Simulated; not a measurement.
# Predicting a coupling of NaFeO2 from a short series in isotropic strain

How does one exchange coupling of NaFeO2 follow strain? One row of the series is withheld as a test of the fit.

Calculated with an electronic-structure code; LDA with U = 4.5 eV on Fe d; plane-wave spin-polarised DFT, collinear, default PAW files, exchange couplings from one run's states.

In doubt: couplings from runs with rigid moments are approximate, which bears on exchange couplings and what follows from them; warnings of the run leave room for a lower electronic state (in some of the runs), so energies may not be the lowest and differences between runs may mislead.

## 1. Set-up

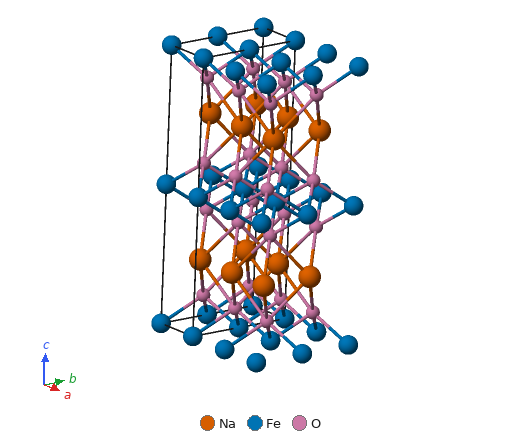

The cell as given, slightly off an axis (sodium orange, iron blue, oxygen pink). 3×1×1 cells are drawn. Bonds to atoms that aren't drawn are left out. Some periodic images of atoms are drawn too.

## 2. The reference run

Contents of input.yaml:

```yaml
crystal:
  lattice:
    - [2.957779732, 0.0, 0.0]
    - [-2.957779732, 5.1230247736, 0.0]
    - [0.0, 0.0, 10.68272]
  atoms:
    - { symbol: Na, position: [0.33333333, 0.333333335, 0.75] }
    - { symbol: Na, position: [0.33333333, 0.833333335, 0.75] }
    - { symbol: Na, position: [0.66666667, 0.166666665, 0.25] }
    - { symbol: Na, position: [0.66666667, 0.666666665, 0.25] }
    - { symbol: Fe, position: [0.0, 0.0, 0.0], spin: 3.8 }
    - { symbol: Fe, position: [0.0, 0.5, 0.0], spin: -3.8 }
    - { symbol: Fe, position: [0.0, 0.0, 0.5], spin: -3.8 }
    - { symbol: Fe, position: [0.0, 0.5, 0.5], spin: 3.8 }
    - { symbol: O, position: [0.66666667, 0.166666665, 0.904001] }
    - { symbol: O, position: [0.66666667, 0.666666665, 0.904001] }
    - { symbol: O, position: [0.33333333, 0.333333335, 0.095999] }
    - { symbol: O, position: [0.33333333, 0.833333335, 0.095999] }
    - { symbol: O, position: [0.33333333, 0.333333335, 0.404001] }
    - { symbol: O, position: [0.33333333, 0.833333335, 0.404001] }
    - { symbol: O, position: [0.66666667, 0.166666665, 0.595999] }
    - { symbol: O, position: [0.66666667, 0.666666665, 0.595999] }
magnetization:
  spin_polarized: true
kpoints:
  mp_grid: { grid: [12, 6, 4] }
  band_path:
    path:
      - [0.0, 0.0, 0.0]
      - [0.0, 0.5, 0.0]
      - [0.0, 0.5, 0.5]
      - [0.0, 0.0, 0.5]
      - [0.0, 0.0, 0.0]
      - [0.5, -0.5, 0.0]
      - [0.5, 0.0, 0.0]
    npoints: 11
hamiltonian:
  xc: lda
  hubbard:
    sites: [{ species: Fe, l: d, u_eff: 4.5, starting_ns: occupation_matrices }]
    projectors: ortho-atomic
scf:
  occupations: { method: fermi_dirac, width: 0.1 }
  lower_state_search: "off"
output:
  write_bands: true
  eigenstates:
    nscf_kmesh: { grid: [14, 7, 4] }
    top_band: c148
    exchange_couplings: { magnetic: [{ species: Fe }], moments: rigid }
checkpoint:
  read: ground.run
```

Command:

```
$ dft run input.yaml --threads 4 --pin off --max-ram 8192MiB --backend cpu --events-out ev --progress --plain --runs-dir out
```

Numbers of over 12 decimals in the logs are rounded to 6 here.

Output:

```text
[...]
k-point 1 ↑: bands = [... 70 lower, 9.3623, 9.3648, 9.3863, 9.5342, 11.1367, 11.1701, 11.7051, 11.7231, ... 20 higher]
  k-point 2 ↑: bands = [... 70 lower, 9.3637, 9.3637, 9.4633, 9.4633, 11.1544, 11.1544, 11.7148, 11.7148, ... 20 higher]
  k-point 74 ↓: bands = [... 70 lower, 8.9531, 8.9531, 9.2177, 9.2177, 11.2947, 11.2947, 11.7125, 11.7125, ... 20 higher]
Occupation matrices written to <dir>
[key lines of the parts left out:]
SCF converged after 15 iterations
Magnetization: 0.0000 μB (74.0000 up, 74.0000 down)
Free energy (F): -27981.902989 eV
Fermi energy:    10.383274 eV
```

Run time: 5.9 min. Hardware: 4 threads of Arm Neoverse V1, shared host; peak memory 4.6 GiB.

The state is antiferromagnetic, the couplings are taken by the formula for rigid moments, and E = −Σ J_ij e_i·e_j over ordered pairs of unit vectors. The series follows the Fe–Fe pairs at 2.96 Å that are the strongest in this run (other pairs at that distance have -12.7 to -12.7 meV and are not followed). The other runs scale the cell and the atoms with it by 1 + ε, without relaxing, and converge the same order anew.

## 3. The series

| strain ε (%) | J (meV) | mean-field temperature (K) | largest moment (μB) | cheapest rotation on the mesh | gap |
| --- | --- | --- | --- | --- | --- |
| -4 | -21.52 | 434 | 3.73 | negative | open |
| -2 | ? | ? | ? | ? | ? |
| -1 | -15.55 | 329 | 3.81 | negative | open |
| 0 | -14.09 | 302 | 3.84 | negative | open |
| +1 | -12.81 | 278 | 3.86 | negative | open |
| +2 | -11.71 | 257 | 3.88 | negative | open |
| +4 | -9.895 | 221 | 3.91 | negative | open |

The cheapest rotation is the lowest energy of a small turn of the moments; a negative one marks a state that is not the lowest by its couplings. Wanted: J at strain ε = -2 %.

## 4. The fit

J is a net of several terms, and no law is assured; as a first guess try a power of the distance, |J| ∝ d^(−n), a straight line of ln|J| against ln(1 + ε): ln|J| = a + b ln(1 + ε), with n = −b.

| x = ln(1 + ε) | y = ln\|J\| | x − x̄ | y − ȳ | fit |
| --- | --- | --- | --- | --- |
| -0.04082 | 3.069 | -0.0438 | 0.442 | 3.053 |
| -0.01005 | 2.744 | -0.0131 | 0.117 | 2.754 |
| 0 | 2.645 | -0.00302 | 0.0186 | 2.656 |
| 0.009950 | 2.550 | 0.00693 | -0.0766 | 2.559 |
| 0.01980 | 2.460 | 0.0168 | -0.166 | 2.464 |
| 0.03922 | 2.292 | 0.0362 | -0.335 | 2.275 |

With x̄ = 0.003017 and ȳ = 2.627, least squares gives b = Σ(x − x̄)(y − ȳ)/Σ(x − x̄)² = -9.731 and a = ȳ − b x̄ = 2.656. At x = -0.02020 the line gives y = 2.853, so J = -17.3 meV.

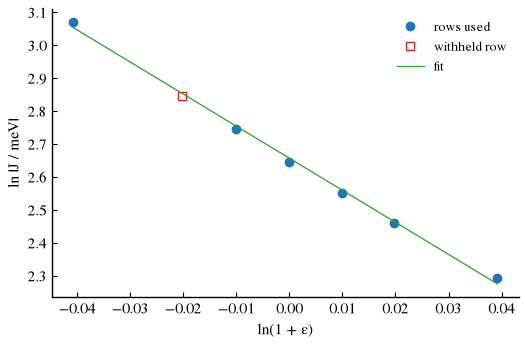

The straight-line fit, with the withheld run beside it.

## 5. Summary of results

- J predicted by the fit: -17.3 meV
- J of the withheld run: -17.2 meV
- mean-field temperature of the withheld run: 359 K
- largest moment of the withheld run: 3.79 μB
- its cheapest rotation and gap: negative, open

What this shows: The fit predicts -17.3 meV, and the withheld run gave -17.2 meV: a miss of under 1 %. The line holds the rows used within 2 % of J. The mean exponent is n = 9.7; between neighbouring rows it runs from 8.7 to 11. In 7 of the 7 runs the program gave no Tyablikov temperature (state not lowest). In every row the state is not the lowest by its own couplings, so another order may lie lower. Where the cheapest rotation is negative the state is not the lowest by its own couplings, or nearly so, and the mean-field temperature can be that of another order; the fit is made on J alone.

**Limits.** Computed site moments are counted inside spheres whose size follows the cell. Couplings at rigid moments can miss size and sign. Atoms were strained with the cell and not relaxed. Temperatures are mean-field values for classical spins, which lie above the model's own transition. Against total energies, these couplings put the other orders at 0.71 meV («antiferro q=(0,1/2,1/2) +−+−», self-consistent 0.59), 105 meV («antiferro +−», self-consistent 41), 108 meV («antiferro q=(0,0,1/2) +−+−», self-consistent 43) and 110 meV («ferro ++», self-consistent 44) a magnetic atom above «antiferro q=(0,1/2,0) +−−+» (free energies at a smearing of 0.1 eV; pairs out to 9.5 Å, the last 1 Å of which moves the sums by up to 0.11 meV; q in fractions of the reciprocal vectors of the smallest cell). The cell is a computed entry of a database, at its computed volume; whether it is the phase that this substance takes at low temperature was not checked, so the results belong to this structure alone. The program's own search for lower states was off in the run that this rests on.

[Logs and program files are shortened in this print: banners, set-up blocks, solver, clock and traceback lines can be left out without a mark of their own.]

[Logs are printed without paths, hosts, clocks, repeated set-up lines and the standing remarks that a program may print on its own settings, such as how far it seeks lower states.]

[Hosts, paths, dates, database ids (printed as entryN), source tags and the programs' standing remarks are cut or masked in the printed files.]

[Where a cell is said to come from a database of computed structures, the database is the Materials Project.]
